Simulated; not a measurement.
**Magnetic state of GdB2Rh3 from several starts**

Wanted: the moments of GdB2Rh3 and the energy of each order that was tried.

Main program and level: unnamed code; PBEsol with U = 6 eV on Gd f; plane-wave spin-polarised DFT, collinear, default PAW files, self-consistent single point.

**1. Starting point**

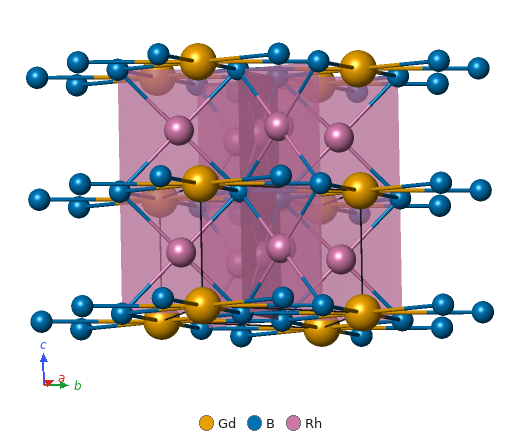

The cell as given, slightly off an axis (gadolinium orange, boron blue, rhodium pink). 1×1×2 cells are drawn. Some periodic images of atoms are drawn too.

Structure file:

```cif
data_structure
_symmetry_space_group_name_H-M 'P 1'
_symmetry_Int_Tables_number 1
_cell_length_a 5.4030
_cell_length_b 5.4030
_cell_length_c 3.1120
_cell_angle_alpha 90.000
_cell_angle_beta 90.000
_cell_angle_gamma 120.000
_cell_volume 78.68
loop_
_atom_site_label
_atom_site_type_symbol
_atom_site_fract_x
_atom_site_fract_y
_atom_site_fract_z
_atom_site_occupancy
Gd1 Gd 0.00000 0.00000 0.00000 1
B2 B 0.33333 0.66667 0.00000 1
B3 B 0.66667 0.33333 0.00000 1
Rh4 Rh 0.50000 0.00000 0.50000 1
Rh5 Rh 0.50000 0.50000 0.50000 1
Rh6 Rh 0.00000 0.50000 0.50000 1
```

**2. Order 1, typed as ferro +**

The density is converged from the given moments; the state reached depends on that start.

All moments start parallel, the simplest order.

Contents of input.yaml:

```yaml
crystal:
  lattice:
    - [5.403, 0.0, 0.0]
    - [-2.7015, 4.6791352566, 0.0]
    - [0.0, 0.0, 3.112]
  atoms:
    - { symbol: Gd, position: [0.0, 0.0, 0.0], spin: 7.0 }
    - { symbol: B, position: [0.3333333333, 0.6666666667, 0.0] }
    - { symbol: B, position: [0.6666666667, 0.3333333333, 0.0] }
    - { symbol: Rh, position: [0.5, 0.0, 0.5] }
    - { symbol: Rh, position: [0.5, 0.5, 0.5] }
    - { symbol: Rh, position: [0.0, 0.5, 0.5] }
magnetization:
  spin_polarized: true
kpoints:
  mp_grid: { grid: [8, 8, 12] }
hamiltonian:
  xc: pbesol
  hubbard:
    sites: [{ species: Gd, l: f, u_eff: 6.0 }]
    projectors: ortho-atomic
scf:
  occupations: { method: fermi_dirac, width: 0.1 }
  lower_state_search: "off"
checkpoint:
  write: ground.run
  compress: false
  write_wavefunctions: false
  write_every: 100000
```

On the command line:

```console
$ dft run input.yaml --threads 4 --pin off --max-ram 15360MiB --backend cpu --events-out ev --progress --plain --runs-dir out
```

The runs that follow: order 2, typed as antiferro q=(0,0,1/2) +−; run 3 (antiferro q=(0,1/2,1/2) +−); run 4 (antiferro q=(0,1/2,0) +−); energies of the orders; do the couplings give these energies?. Settings of the main run: cutoff 420 eV, 8×8×12 k-mesh, Fermi-Dirac occupations, smearing width 0.1 eV, search for lower states off, start orbitals atoms, PAW set soft 2.

Before running: what should come out for the largest site moment in that state and net moment a cell in that state?

The site moments add up to 7.02 μB, near the cell's 7.17 μB; the rest lies between the atoms. Of the runs that finished, the ferromagnetic state from the start «ferro +» lies lowest, with moments up to 7.13 μB, 6.2 meV a magnetic atom below the next, an antiferromagnetic state. The moments on Gd change by no more than 2 % between the orders, so they keep their size.

```
lowest state found                : ferromagnetic (started as ferro +)
largest site moment in that state : 7.13 μB
net moment a cell in that state   : 7.17 μB
next state                        : antiferromagnetic, 6.22 meV a magnetic atom higher
```

The couplings rank the orders otherwise than the self-consistent runs; why was not tested.

Measured cost of this study's runs, whether or not they are used above (PBEsol+U, spin-polarised, GdB2Rh3, cutoff 420 eV), all on 4 threads of Arm Neoverse V2, shared host:

| run | atoms | k-mesh | wall time |
| --- | --- | --- | --- |
| SCF | 6 | 8×8×12 | 12 s |
| SCF | 12 | 8×8×6 | 31 s |
| SCF | 12 | 8×8×16 | 2.6 min |
| SCF | 12 | 8×4×12 | 75 s |
| SCF, exchange couplings and bands, from a saved state | 6 | 8×8×12 | 10 min |

Each time is that of one step. Some steps read the files of earlier runs, which need not all be listed here.

[Logs and program files are shortened in this print: banners, set-up blocks, solver, clock and traceback lines can be left out without a mark of their own.]

[Logs are printed without paths, hosts, clocks, repeated set-up lines and the standing remarks that a program may print on its own settings, such as how far it seeks lower states.]

[Hosts, paths, dates, database ids (printed as entryN), source tags and the programs' standing remarks are cut or masked in the printed files.]

[Where a cell is said to come from a database of computed structures, the database is the Materials Project.]
